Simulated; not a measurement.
**Run report: Eu5Ga8Bi3Pt8, single-point calculation (part 1 of 2)**

System: Eu5Ga8Bi3Pt8 (24 atoms in the cell).
Method: DFT PBEsol, scalar-relativistic, plane waves, PAW, spin-polarised.

The structure derives from a Materials Project entry. It belongs to a series of runs on one base structure; here: search for the state of the open shells. Figures and captions count atoms from 1; the log counts them from 0 in places.

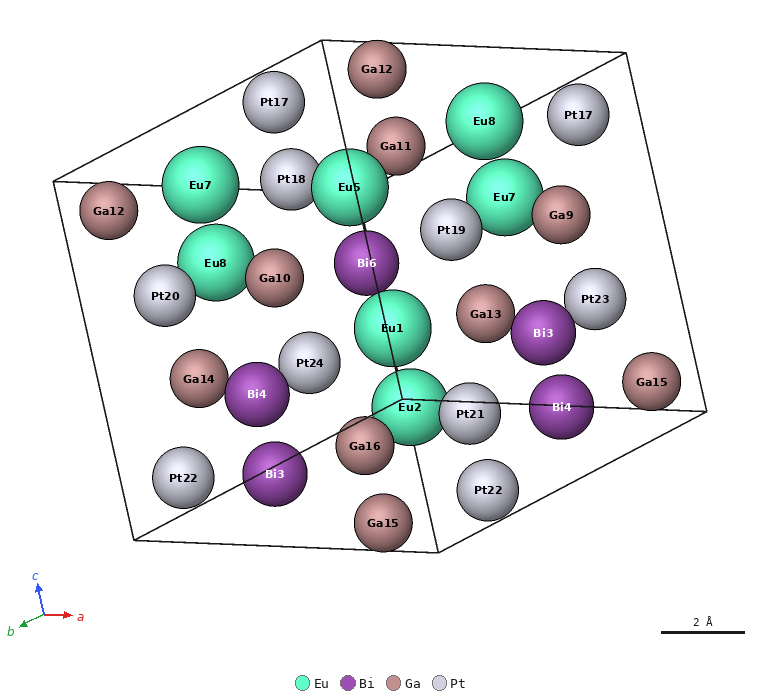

**Figure 1.** The structure (spheres-only view of the cell of the calculation, seen at an oblique angle; atoms are numbered from 1 in the order of the input). An atom can appear more than once, as a periodic image.

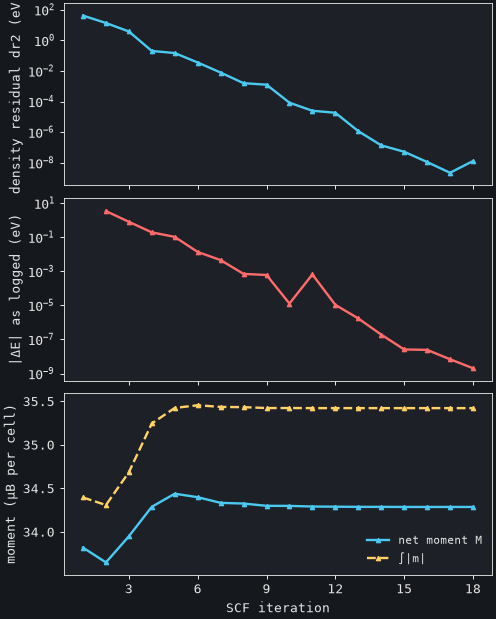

**Figure 2.** Convergence of the self-consistent field: density residual dr2, size of the energy change and magnetic moment against the SCF iteration. The residual comes down, with one marked jump up, by a factor of about 6, at step 18. The net moment goes from 33.8 to 34.3 μB per cell.

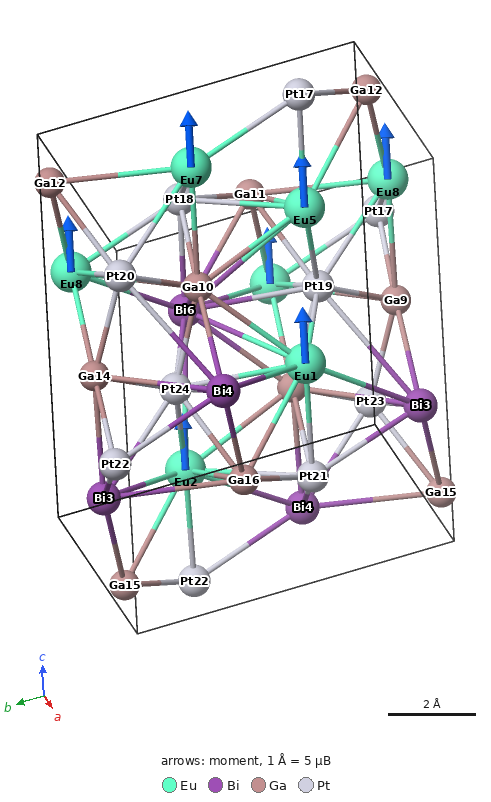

**Figure 3.** Magnetic moments of the sites as blue arrows (ball-and-stick view of the cell of the calculation, seen at an oblique angle; atoms are numbered from 1 in the order of the input); small moments hardly show. The run is collinear, so the axis drawn is arbitrary. Site moments: Eu7 (6.65 μB); Eu1, Eu2 (6.64 μB); Eu8 (6.62 μB); Eu5 (6.56 μB). They are counted near the atoms and needn't add up to the moment of the cell.

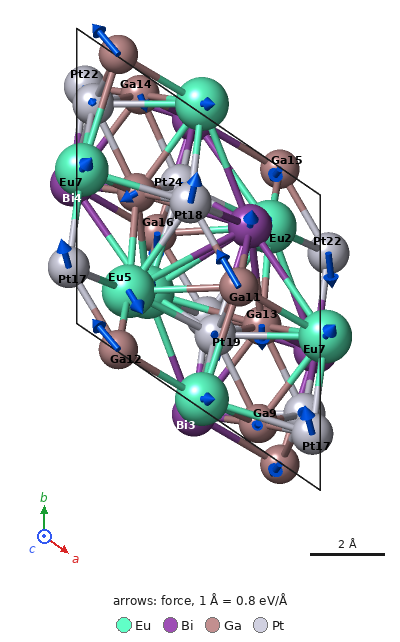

**Figure 4.** Forces on the atoms as blue arrows (ball-and-stick view of the cell of the calculation, along the c axis; atoms are numbered from 1 in the order of the input). The largest act on Ga11, Ga12 (1.04 eV/Å); Pt21 (1.01 eV/Å); Ga16 (0.90 eV/Å); Pt22 (0.89 eV/Å), among others. 

The input that produced these results follows, with the program's output.

### Input file
```yaml
crystal:
  lattice:
    - [-7.1266878312, 4.2815697061, 0.0]
    - [7.1266878312, 4.2815697061, 0.0]
    - [0.0, -4.2815697061, -7.8451505875]
  atoms:
    - { symbol: Eu, position: [0.2907393347, 0.2711241595, 0.3139783171], spin: 6.0 }
    - { symbol: Eu, position: [0.7923840585, 0.7755464803, 0.3104890294], spin: 6.0 }
    - { symbol: Bi, position: [0.4812736637, 0.9640384084, 0.1874944119] }
    - { symbol: Bi, position: [0.980911012, 0.4612206468, 0.1937952384] }
    - { symbol: Eu, position: [0.2129204693, 0.2299164334, 0.6877751491], spin: 6.0 }
    - { symbol: Bi, position: [0.7110580986, 0.7318135487, 0.6918181555] }
    - { symbol: Eu, position: [0.0204010266, 0.532159975, 0.8070999326], spin: 6.0 }
    - { symbol: Eu, position: [0.5139326096, 0.0345274456, 0.8054931166], spin: 6.0 }
    - { symbol: Ga, position: [0.7462009117, 0.082917714, 0.5722244341] }
    - { symbol: Ga, position: [0.246340645, 0.5824689813, 0.575455361] }
    - { symbol: Ga, position: [0.6653023755, 0.499988735, 0.9247354586] }
    - { symbol: Ga, position: [0.1706976865, 0.0082253506, 0.9281456253] }
    - { symbol: Ga, position: [0.7599359092, 0.4220443978, 0.4305981586] }
    - { symbol: Ga, position: [0.259682244, 0.9223270679, 0.4294012896] }
    - { symbol: Ga, position: [0.8336850936, 0.9939484922, 0.075416605] }
    - { symbol: Ga, position: [0.3304565814, 0.4913534584, 0.0751905005] }
    - { symbol: Pt, position: [0.9671159768, 0.172711318, 0.8939057365] }
    - { symbol: Pt, position: [0.4671770594, 0.6747607802, 0.8939072583] }
    - { symbol: Pt, position: [0.5698187024, 0.2822970955, 0.6031571353] }
    - { symbol: Pt, position: [0.0684791167, 0.7823008428, 0.5985148043] }
    - { symbol: Pt, position: [0.5350152976, 0.3235730894, 0.1058304113] }
    - { symbol: Pt, position: [0.0332528538, 0.8218942432, 0.1055505392] }
    - { symbol: Pt, position: [0.9346832092, 0.2221400093, 0.3989027526] }
    - { symbol: Pt, position: [0.4261616885, 0.7103103267, 0.3956275455] }
basis:
  ecutwfc: 420
kpoints:
  mp_grid: { grid: [1, 1, 1], shift: [0.0, 0.0, 0.0] }
hamiltonian:
  xc: pbesol
scf:
  occupations: { method: gaussian, width: 0.05 }
output:
  forces: true
  stress: true
  eigenvalues: true
  populations: true
magnetization:
  spin_polarized: true
```

Command:
```bash
dft run input.yaml --threads 8 --pin off --max-ram 14336MiB --backend cpu --events-out ev --progress --plain --runs-dir out
```

### Output
```
Warning: where an SCF of this run starts from atoms to list the orders of its open shells, Eu (sites 0, 1, 4, 6, 7, from 0) starts with 6.32 μB on its 4f shell, in the place of the 6.00 μB that the deck gives it: an open f shell starts with all that it can hold by Hund's first rule. To start from spheres of the given moment, type scf.initial_density.shell_occupations: []
Eu: projections on atomic orbitals take those of the free atom [Kr 4d10] 4f7 5s2 5p6 5d0 6s2, of charge +0.00 (hamiltonian.pseudopotentials.projection_atoms); the dataset's partial waves leave at most 1.0e-3 of an orbital's norm unspanned inside its sphere
Engine: dft, x86_64-unknown-linux-gnu
Pseudopotentials: kind: paw
Pseudopotential: Eu, paw, valence charge 17, recommended cutoff 420 eV (normal), Eu.paw
Pseudopotential: Bi, paw, valence charge 15, recommended cutoff 420 eV (normal), Bi.paw
Pseudopotential: Ga, paw, valence charge 13, recommended cutoff 420 eV (normal), Ga.paw
Pseudopotential: Pt, paw, valence charge 18, recommended cutoff 420 eV (normal), Pt.paw
Functional definition: PBEsol
  exchange = pbesol_x
  correlation = pbesol_c
Crystal: 24 atoms, lattice volume = 478.765 Å³
Basis set: ecut = 420 eV, 9327 PW (Γ), exchange–correlation on 120×120×120 points (8 copies of the dense FFT grid, shifted against one another)
Bands: 245, of which v1, the nominal top of the filled ones, is band 189 counted from 1 (188 counted from 0)
Symmetry: 1 space group operations
Space group: P1 (ITA 1), of the structure as read, at distance tolerance 7.8e-5 Å
Magnetic group: BNS 1.1 (UNI 1), of the structure as read, at distance tolerance 7.8e-5 Å
k-points: 1
Non-local potential: Eu, projectors of the file, l = 0: 3, l = 1: 2, l = 2: 2, l = 3: 3
Non-local potential: Bi, projectors of the file, l = 0: 2, l = 1: 2, l = 2: 2, l = 3: 2
Non-local potential: Ga, projectors of the file, l = 0: 2, l = 1: 2, l = 2: 3, l = 3: 1
Non-local potential: Pt, projectors of the file, l = 0: 3, l = 1: 2, l = 2: 2, l = 3: 1
PAW form: soft (Blöchl's): semilocal exchange-correlation on the pseudo side does not see the compensation charge
PAW frozen core: Eu, regenerated for the run's functional, and the local potential with it (the file was generated under x = pbe(κ = 0.804, μ = 0.2195149727645171), c = pbe(β = 0.06672455060314922))
PAW frozen core: Bi, regenerated for the run's functional, and the local potential with it (the file was generated under x = pbe(κ = 0.804, μ = 0.2195149727645171), c = pbe(β = 0.06672455060314922))
PAW frozen core: Ga, regenerated for the run's functional, and the local potential with it (the file was generated under x = pbe(κ = 0.804, μ = 0.2195149727645171), c = pbe(β = 0.06672455060314922))
PAW frozen core: Pt, regenerated for the run's functional, and the local potential with it (the file was generated under x = pbe(κ = 0.804, μ = 0.2195149727645171), c = pbe(β = 0.06672455060314922))
PAW one-centre angular grid: Eu, 590 points (default); XC on 64 Gauss nodes
PAW one-centre angular grid: Bi, 590 points (default); XC on 64 Gauss nodes
PAW one-centre angular grid: Ga, 590 points (default); XC on 64 Gauss nodes
PAW one-centre angular grid: Pt, 590 points (default); XC on 64 Gauss nodes
Initial density: superposition of atomic densities (chi_scale 0.1, normalization cell)
Starting moments: Σ|m| = 30 μB on 5 of 24 sites
Initial wavefunctions: pseudopotential atomic-orbital guess
Functional: x = pbesol(κ = 0.804, μ = 0.12345679012345678), c = pbesol(β = 0.046)
```

Timing: the PBEsol single point behind this (24 atoms in its input) took 4.8 s (wall time) on 8 threads of Intel Xeon 6975P-C (Granite Rapids), with a peak memory of 1.2 GiB. The host was shared, and the program was a development build.
